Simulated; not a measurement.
# Magnetic state of CrI2 from several starts, part 2 of 2

Aim: find out whether CrI2 carries moments, and which collinear order costs least.

Plane-wave spin-polarised DFT; first run at PBEsol with U = 3.5 eV on Cr d; each input names its own settings.

So far, largest site moment (μB): step 2 (run 1 (ferro +)) 3.77; step 3 (order 2, typed as antiferro q=(1/2,1/2,0) +−) 3.76.

In doubt: couplings from runs with rigid moments are approximate, which bears on exchange couplings and what follows from them.

### Step 4. Order 3, typed as antiferro q=(0,1/2,0) +−

Level of this step: PBEsol with U = 3.5 eV on Cr d; plane-wave spin-polarised DFT, collinear, default PAW files, self-consistent single point.

The density is converged from the given moments; the state reached depends on that start.

The shells start from the occupation matrices of the lowest run so far, in the hope that the orders share one orbital state.

This order needs a doubled cell of 6 atoms.

This run holds the same structure in another cell (a 8.805 → 4.403 Å, b 7.871 → 8.805 Å, α 115.4 → 112.5°, γ 26.6 → 53.3°).

input.yaml reads:

```yaml
crystal:
  lattice:
    - [3.935452, -1.973483, 0.0]
    - [7.870904, 3.946966, 0.0]
    - [-3.472495, 0.0, 7.313896]
  atoms:
    - { symbol: Cr, position: [0.0, 0.0, 0.0], spin: 3.0 }
    - { symbol: Cr, position: [0.0, 0.5, 0.0], spin: -3.0 }
    - { symbol: I, position: [0.276363, 0.1381815, 0.776738] }
    - { symbol: I, position: [0.276363, 0.6381815, 0.776738] }
    - { symbol: I, position: [0.723637, 0.3618185, 0.223262] }
    - { symbol: I, position: [0.723637, 0.8618185, 0.223262] }
magnetization:
  spin_polarized: true
kpoints:
  mp_grid: { grid: [10, 5, 4] }
hamiltonian:
  xc: pbesol
  hubbard:
    occupation_matrices:
      a0_more:
        matrix:
          - [0.9947, 0.001, 0.0, -0.0004, 0.0]
          - [0.001, 0.9897, 0.0, -0.0038, 0.0]
          - [0.0, 0.0, 0.5966, 0.0, 0.2393]
          - [-0.0004, -0.0038, 0.0, 0.9917, 0.0]
          - [0.0, 0.0, 0.2393, 0.0, 0.8521]
      a0_less:
        matrix:
          - [0.0296, -0.0049, 0.0, 0.0026, 0.0]
          - [-0.0049, 0.0458, 0.0, 0.013, 0.0]
          - [0.0, 0.0, 0.1331, 0.0, -0.0636]
          - [0.0026, 0.013, 0.0, 0.0434, 0.0]
          - [0.0, 0.0, -0.0636, 0.0, 0.0657]
    sites:
      - { site: 0, l: d, u_eff: 3.5, starting_ns: [{ spin: up, occupation_matrix: a0_more }, { spin: down, occupation_matrix: a0_less }] }
      - { site: 1, l: d, u_eff: 3.5, starting_ns: [{ spin: up, occupation_matrix: a0_less }, { spin: down, occupation_matrix: a0_more }] }
scf:
  occupations: { method: fermi_dirac, width: 0.02 }
  lower_state_search: "off"
checkpoint:
  write: ground.run
  compress: false
  write_wavefunctions: false
  write_every: 100000
```

Started as:

```
$ dft run input.yaml --threads 2 --pin off --max-ram 5120MiB --backend cpu --events-out ev --progress --plain --runs-dir out
```

Numbers of over 12 decimals in the logs are rounded to 6 here.

Output:

```text
[...]
Crystal: 6 atoms, lattice volume = 227.215 Å³
Basis set: ecut = 420 eV, 4435 PW (Γ)
Bands: 62, of which v1, the nominal top of the filled ones, is band 48 counted from 1 (47 counted from 0)
Symmetry: 2 space group operations
[...]
k-points: 102 of 200
[...]
Starting moments: Σ|m| = 6 μB on 2 of 6 sites
[...]
Free energy (F): -36426.448966 eV
[...]
Internal energy: -36426.448966 eV  (E = F + TS)
E sigma→0 (E₀):  -36426.448966 eV
Fermi energy:    5.427531 eV
[...]
--- Specified on-site occupations, and those of the state reported ---
  electrons in the specified blocks: 9.4848 specified, 9.4871 found
[...]
Occupation matrices written to <dir>
[key lines of the parts left out:]
SCF converged after 14 iterations
Magnetization: 0.0000 μB (48.0000 up, 48.0000 down)
```

Elapsed: 57 s, on 2 threads of Arm Neoverse V2, shared host; peak memory 2.1 GiB.

Site moment by atom:

| atom | site moment (μB) |
| --- | --- |
| Cr1 | 3.75 |
| Cr2 | -3.75 |
| I3 | 0.01 |
| I4 | -0.01 |
| I5 | -0.01 |
| I6 | 0.01 |

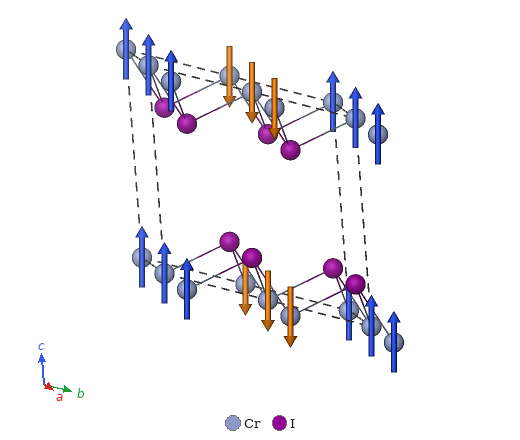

Site moment as arrows, the longest 3.75 μB. Up and down stand for the sign. Arrows give size and sign along the axis of quantisation, drawn up and down the page. The two directions have two colours. Bonds to atoms that aren't drawn are left out. 2×1×1 cells are drawn. Some periodic images of atoms are drawn too.

The run ends antiferromagnetic, with moments up to 3.75 μB, 2.56 meV an atom above the first run in free energy.

### Step 5. Order 4, typed as ferro +

A self-consistent run from these starting moments shows which magnetic state they lead to.

An open shell under U can end in several orbital states, so this order is run again from the occupation matrices of the lowest run so far.

input.yaml reads:

```yaml
crystal:
  lattice:
    - [3.935452, -1.973483, 0.0]
    - [3.935452, 1.973483, 0.0]
    - [-3.472495, 0.0, 7.313896]
  atoms:
    - { symbol: Cr, position: [0.0, 0.0, 0.0], spin: 3.0 }
    - { symbol: I, position: [0.276363, 0.276363, 0.776738] }
    - { symbol: I, position: [0.723637, 0.723637, 0.223262] }
magnetization:
  spin_polarized: true
kpoints:
  mp_grid: { grid: [10, 10, 4] }
hamiltonian:
  xc: pbesol
  hubbard:
    occupation_matrices:
      a0_more:
        matrix:
          - [0.9947, 0.001, 0.0, -0.0004, 0.0]
          - [0.001, 0.9897, 0.0, -0.0038, 0.0]
          - [0.0, 0.0, 0.5966, 0.0, 0.2393]
          - [-0.0004, -0.0038, 0.0, 0.9917, 0.0]
          - [0.0, 0.0, 0.2393, 0.0, 0.8521]
      a0_less:
        matrix:
          - [0.0296, -0.0049, 0.0, 0.0026, 0.0]
          - [-0.0049, 0.0458, 0.0, 0.013, 0.0]
          - [0.0, 0.0, 0.1331, 0.0, -0.0636]
          - [0.0026, 0.013, 0.0, 0.0434, 0.0]
          - [0.0, 0.0, -0.0636, 0.0, 0.0657]
    sites:
      - { site: 0, l: d, u_eff: 3.5, starting_ns: [{ spin: up, occupation_matrix: a0_more }, { spin: down, occupation_matrix: a0_less }] }
scf:
  occupations: { method: fermi_dirac, width: 0.02 }
  lower_state_search: "off"
checkpoint:
  write: ground.run
  compress: false
  write_wavefunctions: false
  write_every: 100000
```

Output:

```text
[...]
Crystal: 3 atoms, lattice volume = 113.607 Å³
Basis set: ecut = 420 eV, 2221 PW (Γ)
Bands: 31, of which v1, the nominal top of the filled ones, is band 24 counted from 1 (23 counted from 0)
Symmetry: 4 space group operations
[...]
k-points: 117 of 400
[...]
Starting moments: Σ|m| = 3 μB on 1 of 3 sites
[...]
Per-site moments (μB) at R_I (Å): [(3.772138, 1.132023), (-0.085500, 1.132023), (-0.085500, 1.132023)]
Free energy (F): -18213.232162 eV
[...]
Internal energy: -18213.232162 eV  (E = F + TS)
E sigma→0 (E₀):  -18213.232162 eV
Fermi energy:    5.544165 eV
[...]
--- Specified on-site occupations, and those of the state reported ---
  electrons in the specified blocks: 4.7424 specified, 4.7405 found
[...]
Occupation matrices written to <dir>
[key lines of the parts left out:]
SCF converged after 14 iterations
Magnetization: 4.0000 μB (26.0000 up, 22.0000 down)
```

It took 31 s on 2 threads; peak memory 0.9 GiB; 60 s of CPU time.

The run ends ferromagnetic, with moments up to 3.77 μB.

It ends on the same state as the earlier run of this order.

### Step 6. The states side by side

Lowest of the starts tried; no proof of the ground state. Ranking, by row:

| typed order | final state | order kept | energy over the lowest (meV an atom) | energy (meV a magnetic atom) | largest moment (μB) | net moment (μB a cell) | atoms |
| --- | --- | --- | --- | --- | --- | --- | --- |
| antiferro q=(1/2,1/2,0) +- | antiferromagnetic | yes | 0 | 0 | 3.765 | 0 | 6 |
| ferro + | ferromagnetic | yes | 0.596 | 1.788 | 3.772 | 4 | 3 |
| antiferro q=(0,1/2,0) +- | antiferromagnetic | yes | 3.156 | 9.467 | 3.754 | 0 | 6 |

### Step 7. Do the couplings give these energies?

Couplings from a run on the lowest state (rigid moments), the nearest shells, then any above a tenth of the largest J:

| pair | distance (Å) | mean J (meV) | range within the shell (meV) |
| --- | --- | --- | --- |
| Cr–Cr | 3.95 | 1.40 | 0 |
| Cr–Cr | 4.40 | -0.220 | 0 |
| Cr–Cr | 7.11 | 0.028 | 0 |
| Cr–Cr | 7.59 | 0.0161 | 0 |
| Cr–Cr | 7.87 | -0.0123 | 0 |
| Cr–Cr | 7.89 | -1.03 | 0 |
| Cr–Cr | 8.10 | -0.0098 | 0 |
| Cr–Cr | 8.53 | -0.0973 | 0 |

With E = −Σ J e·e over ordered pairs, summed pair by pair out to 11.84 Å, the orders cost (meV a magnetic atom):

| typed order | self-consistent | from the couplings |
| --- | --- | --- |
| antiferro q=(1/2,1/2,0) +- | 0.0 | 0.0 |
| ferro + | 1.8 | 1.3 |
| antiferro q=(0,1/2,0) +- | 9.5 | 6.0 |

### Step 8. Results

| Property | Result |
| --- | --- |
| lowest state found | antiferromagnetic (typed antiferro q=(1/2,1/2,0) +−) |
| largest site moment in that state | 3.76 μB |
| net moment a cell in that state | 0 μB |
| next state | ferromagnetic, 1.79 meV a magnetic atom higher |

**Reading.** Of the runs that finished, the antiferromagnetic state from the start «antiferro q=(1/2,1/2,0) +−» lies lowest, with moments up to 3.76 μB, 1.8 meV a magnetic atom below the next, a ferromagnetic state. The two lowest states lie so close that the mesh, the functional or spin–orbit coupling could swap them. The moments on Cr change by no more than 1 % between the orders, so they keep their size. A coupling run on the lowest state with moments reads a negative rotation (-3.9 meV a cell at q = (0.20, 0.00, -0.50) of its cell, a point of a coarse mesh), so another order, collinear or not, may lie lower; for orders in the ranking the self-consistent energies outweigh this reading. The couplings rank the orders as the self-consistent runs do; the largest miss is 3.51 meV, on an order at 9.47 meV.

Caveats: Only 3 distinct end states were reached, which is no proof of the ground state: further patterns and wavevectors are not in the ranking. The cell is a computed entry of a database, at its computed volume; whether it is the phase that this substance takes at low temperature was not checked, so the results belong to this structure alone. The program's own search for lower states was off in the run that this rests on.

[Logs and program files are shortened in this print: banners, set-up blocks, solver, clock and traceback lines can be left out without a mark of their own.]

[Logs are printed without paths, hosts, clocks, repeated set-up lines and the standing remarks that a program may print on its own settings, such as how far it seeks lower states.]

[Hosts, paths, dates, database ids (printed as entryN), source tags and the programs' standing remarks are cut or masked in the printed files.]

[Where a cell is said to come from a database of computed structures, the database is the Materials Project.]
